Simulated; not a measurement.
# Relaxation around a Br interstitial in BaBr₂

A Br interstitial in BaBr₂, a crystal with space group Pnma: charge state −1, in a supercell of 73 atoms. The atoms were relaxed with PBEsol.

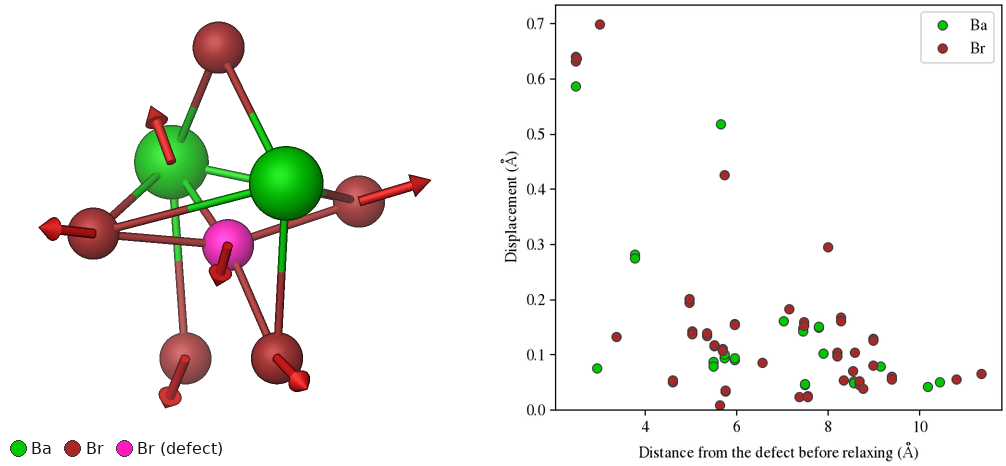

Left: the surroundings of the defect before relaxing, with arrows 2 times as long as the displacements. Right: how far each other atom moves.

The nearest neighbours of the Br atom are one Ba and three Br. Their distance from it grows from 2.50 to 3.16 Å on average. They don't all do so alike: afterwards they lie between 3.03 and 3.24 Å away. Three Ba and one Br from farther out come as near as that, 3.21–3.35 Å away. Br itself leaves the site's centre by 0.50 Å. The largest displacement of another atom is 0.70 Å; beyond 4.9 Å, half the shortest distance between a defect and its periodic image, no atom moves by more than 0.52 Å.

Cost of the run (relaxation of atoms, PBEsol, Ba24Br49, 73 atoms, charge -1, k-mesh 1×1×1, cutoff 420 eV): 5.9 min of wall time on 4 threads of Arm Neoverse V1, shared host.
